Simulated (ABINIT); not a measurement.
# The band structure of CaS

Oldhamite (CaS) (space group Fm3̄m, No. 225), with a = 5.686 Å. These bands were computed with PBE in ABINIT (a plane-wave cutoff of 762 eV). Dots are the computed points. Zero is the top of the valence band.

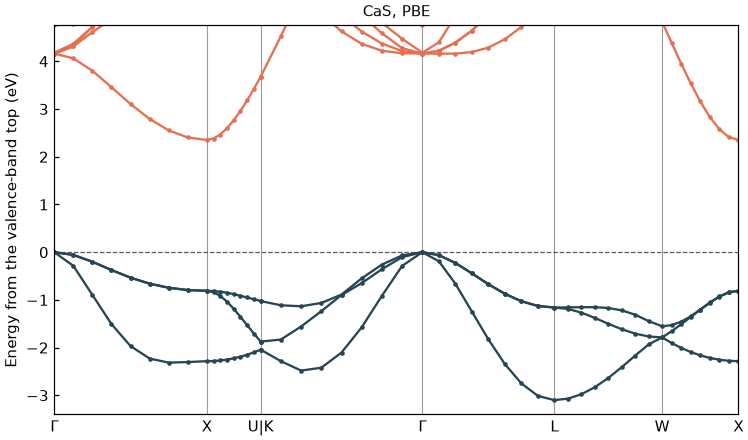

Along this path the valence-band top lies at Γ and the conduction-band bottom at X. The gap between them is 2.35 eV and indirect; the smallest vertical gap is 3.16 eV, at X. The top valence bands (3 of them) reach down to −3.1 eV. PBE as a rule gives too small a gap, so the measured one is probably larger.

| point | highest filled (eV) | lowest empty (eV) | difference (eV) |
| --- | --- | --- | --- |
| Γ | 0.00 | 4.16 | 4.16 |
| X | −0.81 | 2.35 | 3.16 |
| U | −1.02 | 3.68 | 4.70 |
| K | −1.02 | 3.68 | 4.70 |
| L | −1.16 | 5.23 | 6.39 |
| W | −1.55 | 4.83 | 6.38 |

Some of these levels lie outside the frame of the plot.

Wall times in the study that this comes from, which may hold more runs than are used here (ABINIT, PBE, CaS, 2 atoms, cutoff 28 Ha), all on 4 MPI ranks of Intel Xeon Platinum 8259CL at 2.50GHz (Skylake/Cascade Lake), shared host:

| run | k-mesh | wall time |
| --- | --- | --- |
| SCF | 6×6×6 | 9.6 s |
| bands | – | 18 s |

Each time is that of one step. Some steps read the files of earlier runs, which need not all be listed here.
